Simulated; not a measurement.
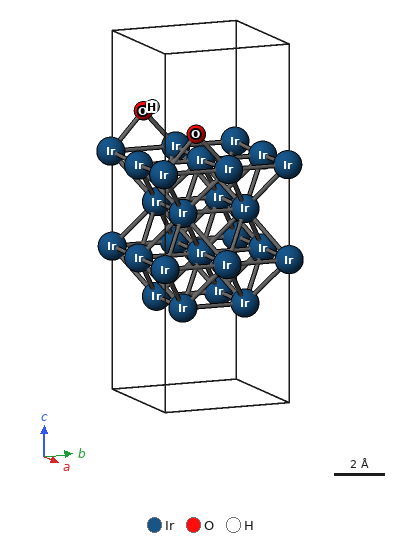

Figure 1. The structure (ball-and-stick view of the cell of the calculation, with the vacuum cut short, seen slightly off an axis). An atom can appear more than once, as a periodic image.

**Ir$_{16}$HO: single-point calculation (part 1 of 2)**

The run: single-point calculation of Ir$_{16}$HO (slab, 18 atoms in the cell). Method and program: DFT PBE, scalar-relativistic, plane waves, PAW, no spin polarisation.

The structure derives from an entry of the Crystallography Open Database. It belongs to a series of runs on one base structure; here: OH at a bridge Ir-Ir site, density for the difference.

## Output
```
Warning: the atoms were moved onto the symmetric positions of the space group found under crystal.symmetry.tolerance 1.0e-5 (fractional; no operation is sought that the atoms, as they stand in a round, miss by more than twice it, and no atom is moved by as much as it), and the run uses the moved positions. Before a round's move an operation carried an atom to 5.17e-5 Å from where it should land, the largest such distance. Atom 17 (counting from 0) moved farthest, by 2.86e-5 Å; the longest move in fractions of the cell, of whichever atom, is 0.52 of the tolerance, in 1 round. To run the atoms as typed, lower crystal.symmetry.tolerance until the operations that they miss are no longer found, or set crystal.symmetry.detect: false (a key that needs symmetry detection or time reversal refuses this as the deck is read). The positions used, in the order of the run's atom list: position: [0.25, 0.25, 0.343261212]; position: [0.25, 0.75, 0.343261212]; position: [0.75, 0.25, 0.343261212]; position: [0.75, 0.75, 0.343261212]; position: [0.0, 9.251823245503502e-18, 0.4164788239]; position: [0.0, 0.5, 0.4164788239]; position: [0.5, 9.251823245503502e-18, 0.4164788239]; position: [0.5, 0.5, 0.4164788239]; position: [0.2499036598, 0.25, 0.4912925934]; position: [0.2495323312, 0.75, 0.4912137536]; position: [0.7494989895, 0.25, 0.4913056079]; position: [0.7520362392, 0.75, 0.4912450314]; position: [0.00015407384999999998, -0.011380596050000006, 0.5651881642500001]; position: [0.00015407384999999998, 0.51138059605, 0.5651881642500001]; position: [0.49998528275, -0.0005556021499999628, 0.5615270648499999]; position: [0.49998528275, 0.50055560215, 0.5615270648499999]; position: [0.0028407545, 0.25, 0.6243918008]; position: [0.1724060236, 0.25, 0.6372371266];
Warning: checkpoint.read: the run can stay near the saved state's solution: 6 site(s) moved relative to the saved geometry (max |Δs| = 5.264e-6 fractional); the SCF starts from the saved state under `checkpoint.density_extrapolation: transplant`, in force with no word given. A run without `checkpoint.read` takes nothing of the state. A lower free energy from it at the same positions (and U, V and field ramp, if any) shows a solution that this start missed, and an equal or higher one rules none out (checkpoint.read, Limitations, in the input reference)
Warning: checkpoint.read: spin treatment differs: saved collinear, current unpolarized; the saved charge density seeds this run and the saved magnetisation is not carried: this deck is unpolarised; the saved density holds an absolute magnetisation of 7.4e-5 μB; saved orbitals and DFT+U occupations are not carried; the saved PAW projector densities are carried summed over spin
Engine: dft, x86_64-unknown-linux-gnu
Pseudopotentials: kind: paw
Pseudopotential: Ir, paw, valence charge 17, recommended cutoff 420 eV (normal), Ir.paw
Pseudopotential: O, paw, valence charge 6, recommended cutoff 420 eV (normal), O.paw
Pseudopotential: H, paw, valence charge 1, recommended cutoff 420 eV (normal), H.paw
Functional definition: PBE
  parameter kappa = 0.804
  parameter beta = 0.06672455060314922
  exchange = pbe_x(kappa = kappa, mu = beta*pi^2/3)
  correlation = pbe_c(beta = beta)
Crystal: 18 atoms, lattice volume = 772.991 Å³
Basis set: ecut = 600 eV, 25853 PW (Γ), exchange–correlation on 90×90×432 points (8 copies of the dense FFT grid, shifted against one another)
Bands: 168, of which v1, the nominal top of the filled ones, is band 140 counted from 1 (139 counted from 0)
Symmetry: 2 space group operations
Space group: Pm (ITA 6), of the structure as read, at distance tolerance 9.2e-5 Å
k-points: 9 of 25 (time reversal used)
Non-local potential: Ir, projectors of the file, l = 0: 3, l = 1: 2, l = 2: 2, l = 3: 1
Non-local potential: O, projectors of the file, l = 0: 2, l = 1: 2, l = 2: 1
Non-local potential: H, projectors of the file, l = 0: 2, l = 1: 1
PAW form: soft (Blöchl's): semilocal exchange-correlation on the pseudo side does not see the compensation charge
PAW one-centre angular grid: Ir, 590 points (default); XC on 64 Gauss nodes
PAW one-centre angular grid: O, 110 points (default); XC on 64 Gauss nodes
PAW one-centre angular grid: H, 110 points (default); XC on 64 Gauss nodes
Initial density: read from a saved state, or passed on in memory by an earlier SCF of this step, an earlier step, the calling program or the single point that the run made first, carried with its atoms to this geometry
Initial wavefunctions: pseudopotential atomic-orbital guess
Functional: x = pbe(κ = 0.804, μ = 0.2195149727645171), c = pbe(β = 0.06672455060314922)
iter 1 solved again at ethr=3.88e-7 eV; its pass at ethr=3.10e-3 eV (dr2=1.08e-3 eV) is discarded
SCF iter   1: F=—  HF=-191537.705840 eV  |F-HF|=—  |Δ(HF+E_count)|=         —  Δρ=1.55e-6  dr2=1.67e-8  ethr=3.88e-7  p=0.085 e·Å  D=1.99e-2 V/Å  ΔV_dip=-0.52 eV  dr2_dipole=7.46e-13  V_vac-E_F(+/−)=5.07/5.59 eV  ⟨swp⟩=4.9  Hψ=12090  notcnv=0
efield: sawtooth ramp at fractional position 0.9800 (handed on by an earlier solve), width 0.0400; the density the first Hamiltonian is built on has a dipole p = 0.085 e·Å; the dipole correction subtracts the counter field D = 1.99e-2 V/Å, which shifts the + side's vacuum level by -0.52 eV against the − side's; the planar-averaged density in the ramp window peaks in size at 3.0e-7 e/Å³
eigensolver tolerance schedule: the retry pair's looser diagonalisation over-reported the residual by 64954.91 of it (diagonalisation noise at an unbounded share of the residual, at the tolerance the schedule requests for it); recorded, not acted on — ethr = c·dr2/N_el stays at c = 1.0e-1
preconditioner: auto → LDOS  [metal: Δε(μ)=0.010 eV  Ē_g=6.333 eV  σ=0.100 eV  W_gap=0.06  n_scr=138 (ndim 8)  ℏωp=16.4 eV  f_vac=0.627  D(μ)=24.06/eV (n_scr^D=166)  β→1.0]
SCF iter   2: F=—  HF=-191537.706096 eV  |F-HF|=—  |Δ(HF+E_count)|=   2.56e-4  Δρ=1.90e-6  dr2=2.13e-8  ethr=5.97e-12  p=0.085 e·Å  D=1.99e-2 V/Å  ΔV_dip=-0.52 eV  dr2_dipole=2.94e-11  V_vac-E_F(+/−)=5.07/5.59 eV  ⟨swp⟩=21.6  Hψ=8947  notcnv=0
SCF iter   3: F=-191537.706096 eV  HF=-191537.706096 eV  |F-HF|=1.75e-10  |Δ(HF+E_count)|=   1.48e-9  Δρ=7.03e-7  dr2=2.04e-9  ethr=5.97e-12  p=0.085 e·Å  D=1.99e-2 V/Å  ΔV_dip=-0.52 eV  dr2_dipole=1.28e-11  V_vac-E_F(+/−)=5.07/5.59 eV  ⟨swp⟩=3.9  Hψ=5095  notcnv=0
SCF 1 converged in 3 iterations: F = -191537.706096 eV  dr2 = 2.04e-9
  greatest PAW one-centre occupation: 1.000 electrons in one spin orbital (limit 2), on the Ir atom at site 9 (counted from 0), in its partial waves of l = 0
SCF converged after 3 iterations
Free energy (F): -191537.706096 eV
Harris-Foulkes:  -191537.706096 eV  (|F-HF|=1.75e-10)
Internal energy: -191537.585775 eV  (E = F + TS)
E sigma→0 (E₀):  -191537.645935 eV
Entropy (-TS):   -0.120321 eV (-6.684 meV/atom)
Fermi energy:    3.902611 eV
Dipole field:    D = 0.019943 V/Å  (p = 0.085191 e·Å, saw-weighted, corrected)
Work function:   Φ+ = 5.0679 eV   Φ− = 5.5908 eV
Levels:          The Fermi level and band energies are counted from a zero that moves with the ramp; work functions are not
--- Per-component energies (eV) ---
  E_band       = -7180.758641
  E_kinetic    = 10131.234380
  E_local      = -529795.962728  (includes V_loc(G=0)·N_el)
  E_nonlocal   = 1219.086845
  E_hartree    = 259944.502662
  E_xc         = -4352.510223
  E_vxc        = -4882.819996  (∫ρ·V_xc dr)
  E_paw        = -147733.557959  (= ΣΔE_a)
  E_vpaw       = -3747.424877  (= ΣTr[D̂ρ^β])
  E_aug_tail   = 0.000240  (compensation charges beyond the density's cutoff)
  E_efield     = 0.000849  (sawtooth field / dipole correction)
  E_vefield    = 6.140177  (∫n·V_field dr)
  E_ewald      = 219049.620161
  E_smearing   = -0.120321  (= −TS)
  E_closure    = -0.000000  (closes the sum)
  Σ components = -191537.706096   (vs F -191537.706096, Δ=0.00e0)
--- Forces (eV/Å), atoms counted from 1 ---
  atom   1  Ir    -0.02710783     0.00000000     0.62840123
  atom   2  Ir     0.08036323     0.00000000     0.58651515
  atom   3  Ir     0.04548214     0.00000000     0.60030292
  atom   4  Ir    -0.11367700     0.00000000     0.60665045
  atom   5  Ir     0.01386953     0.02108297    -0.59032173
  atom   6  Ir     0.01386953    -0.02108297    -0.59032173
  atom   7  Ir    -0.00397296     0.15597164    -0.62148759
  atom   8  Ir    -0.00397296    -0.15597164    -0.62148759
  atom   9  Ir    -0.00038906     0.00000000    -0.00174557
  atom  10  Ir    -0.00208754     0.00000000     0.00161746
  atom  11  Ir     0.00022676     0.00000000     0.00078874
  atom  12  Ir    -0.00346209     0.00000000    -0.00168880
  atom  13  Ir    -0.00378952     0.00279864    -0.00137905
  atom  14  Ir    -0.00378952    -0.00279864    -0.00137905
  atom  15  Ir     0.00350557    -0.00156844     0.00113029
  atom  16  Ir     0.00350557     0.00156844     0.00113029
  atom  17  O      0.01122403     0.00000000     0.00495532
  atom  18  H     -0.00979852     0.00000000    -0.00169801
  max |Σ_I F_I| component: 1.73e-5 eV/Å
--- Band table (eV; the first three rows and the last of 9) ---
  k-point 0: bands = ["-88.9222", "-88.8779", "-88.8632", "-88.8381", "-88.8221", "-88.8046", "-88.8021", "-88.7806", "-88.4721", "-88.4461", "-88.1169", "-88.0955", "-88.0948", "-88.0728", "-88.0578", "-88.0359", "-46.0945", "-46.0556", "-46.0292", "-46.0193", "-46.0134", "-46.0062", "-45.9718", "-45.8231", "-45.8048", "-45.7908", "-45.7454", "-45.7002", "-45.6780", "-45.6765", "-45.6460", "-45.6395", "-45.6185", "-45.5969", "-45.5910", "-45.5227", "-45.5078", "-45.4598", "-45.4527", "-45.4488",
      "-45.4455", "-45.4019", "-45.3086", "-45.3032", "-45.2407", "-45.1879", "-45.1570", "-45.1548", "-45.1418", "-45.1325", "-45.0787", "-44.9145", "-44.8903", "-44.8712", "-44.8549", "-44.8541", "-44.8364", "-44.8185", "-44.8182", "-44.8008", "-44.7841", "-44.7827", "-44.7555", "-44.7487", "-16.6661", "-6.2464", "-4.6471", "-4.1902", "-3.4880", "-3.4562", "-3.4402", "-3.4073", "-3.2951", "-3.2748", "-3.1665", "-2.8706", "-2.8012", "-2.6568", "-2.6567", "-2.2283",
      "-2.1749", "-1.9736", "-1.9323", "-1.9270", "-1.7385", "-1.6749", "-1.4244", "-1.1320", "-1.0774", "-0.8471", "-0.4104", "-0.2515", "-0.2430", "-0.2039", "-0.1891", "0.0233", "0.1245", "0.1856", "0.2289", "0.4836", "0.5447", "0.5517", "0.5835", "0.5955", "0.6970", "0.7373", "0.7897", "0.9774", "1.0324", "1.1226", "1.2897", "1.4378", "1.6726", "1.6961", "1.7973", "1.8052", "1.8153", "1.8345", "1.9957", "2.1097",
      "2.5440", "3.1199", "3.1360", "3.1509", "3.2182", "3.3016", "3.4057", "3.5241", "3.6637", "3.7084", "3.7446", "3.7978", "3.8359", "3.8482", "3.9636", "3.9643", "4.0073", "4.4546", "4.4824", "4.5322", "4.6162", "4.6521", "4.6992", "4.7672", "4.7938", "4.9807", "5.0697", "5.1144", "5.2742", "5.4451", "5.4642", "5.4912", "5.5427", "5.6007", "6.0853", "6.0902", "6.2317", "6.7025", "6.7352", "6.7810",
      "6.8196", "7.3857", "7.7102", "8.7953", "9.0141", "9.0149", "9.2568", "9.5790"]
```

A run of the calculation behind this (18 atoms in its input, 3 SCF iterations) needed 2.6 min of wall time on 4 threads of Intel Xeon Platinum 8259CL (Skylake/Cascade Lake), with a peak memory of 4.3 GiB. Launch command: `dft run input.yaml --threads 4 --pin off --max-ram 8847MiB --backend cpu --events-out ev --progress --plain --runs-dir out`. The host was shared, so the time is rough. The program was a development build.
